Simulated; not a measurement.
# YbBi₂IO₄: crystal structure

YbBi₂IO₄ (space group P4/mmm, No. 123), a = 3.928 Å and c = 9.778 Å. This is the relaxed structure, by PBE.

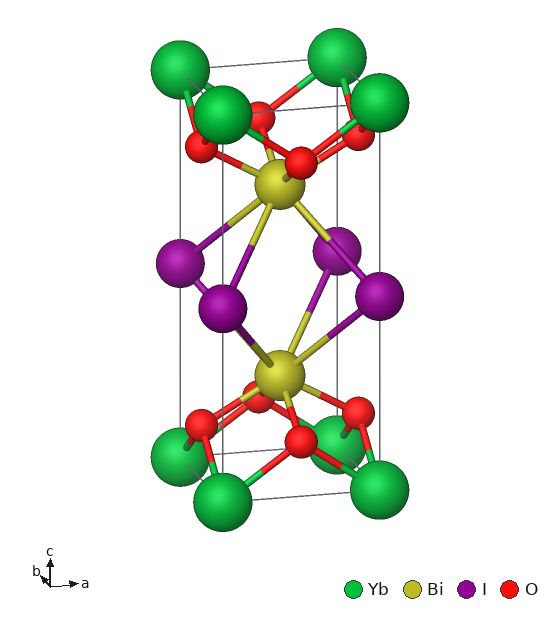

The picture shows more atoms than one cell owns: a corner is shared by eight cells, an edge by four and a face by two. That gives:

```
element        place  drawn  share of each  atoms
     Yb  at a corner      8            1/8      1
     Bi       inside      2              1      2
      I   on an edge      4            1/4      1
      O    on a face      8            1/2      4
```

So the cell holds 1 Yb, 2 Bi, 1 I and 4 O, which is one formula unit of YbBi₂IO₄.

Its volume is 150.88 Å³ and the atoms in it weigh 781.92 u, so the density is 781.92 × 1.6605 / 150.88 = 8.61 g/cm³.

The run (cell relaxation, PBE, spin-polarised, YbBi2IO4, 8 atoms, k-mesh 6×6×4, cutoff 420 eV) took 69 s on 8 threads of Arm Neoverse V2, shared host.
